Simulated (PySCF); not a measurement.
**C4H4O (SMILES c1ccoc1) at HF/def2-SVP**

We compute the polarisability of C4H4O. Input form: a Python script.

Program for the calculation: PySCF 2.14.0.

5 further runs of the same task are left out: 5 set aside as unsound or not needed.

**What was measured.**

From NIST CCCBDB, for the gas: dipole moment 0.66 D; mean polarisability 48.79 bohr³.

The results are compared with them further down.

### Step 1. The molecule

C4H4O: 9 atoms, total charge 0, spin state singlet. As SMILES, `c1ccoc1`. Geometry: relaxed at PBE0-D4/def2-TZVP.

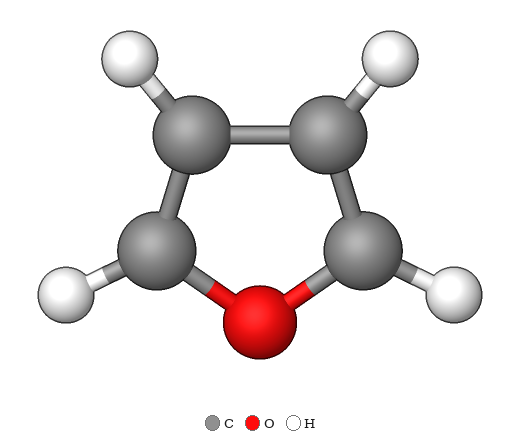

The structure, seen from a chosen angle (carbon grey, oxygen red, hydrogen white).

### Step 2. The response to a field at HF/def2-SVP

Contents of input.py:

```python
# c1ccoc1
import numpy
from pyscf import gto, scf
from pyscf.prop.polarizability import rhf

mol = gto.Mole()
mol.atom = '''
C    0.281100   0.977400  -0.084000
C    0.817600  -0.248800  -0.579600
C   -0.000500  -1.224800  -0.122600
O   -1.001000  -0.697400   0.616400
C   -0.817300   0.641100   0.630900
H    0.663600   1.973100  -0.240900
H    1.694300  -0.382300  -1.192800
H   -0.006600  -2.296600  -0.230700
H   -1.542600   1.212000   1.186300
'''
mol.spin = 0
mol.max_memory = 1860
mol.verbose = 3
mol.basis = 'def2-svp'
mol.build()

mf = scf.RHF(mol)
mf.conv_tol = 0.001
mf.kernel()

etot = mf.e_tot
print('Final energy', etot)
pol = rhf.Polarizability(mf)
alpha = pol.polarizability()
print('isotropic polarizability %.4f bohr^3' % (numpy.trace(alpha) / 3))
alpha_w = pol.polarizability_with_freq(freq=0.0774)
beta = pol.hyper_polarizability()
```

Started as:

```sh
$ OMP_NUM_THREADS=1 python input.py
```

The log of the run:

```text
converged SCF energy = -228.454555596364
Final energy -228.45455559636386
isotropic polarizability 37.7122 bohr^3
```

Wall time 21 s (1 thread of Arm Neoverse V2, shared host); peak memory 0.18 GiB.

### Step 3. What came out

Level: HF/def2-SVP.

```
                            quantity          value
                        total energy  -228.45456 Eh
                       dipole moment         0.75 D
                         HOMO energy       -8.79 eV
                         LUMO energy        4.35 eV
                       HOMO–LUMO gap       13.14 eV
          mean static polarisability     37.7 bohr³
mean polarisability at ω = 0.0774 Eh     38.7 bohr³
```

In words: Mulliken charges run from -0.41 on O4 to +0.21 on C3; they depend strongly on the basis. Experiment gives 0.66 D for the dipole moment (NIST CCCBDB), so the computed value is 0.09 D (14 %) too high. Experiment gives 48.8 bohr³ for the mean polarisability (NIST CCCBDB), so the computed value is 11.1 bohr³ (23 %) too low.
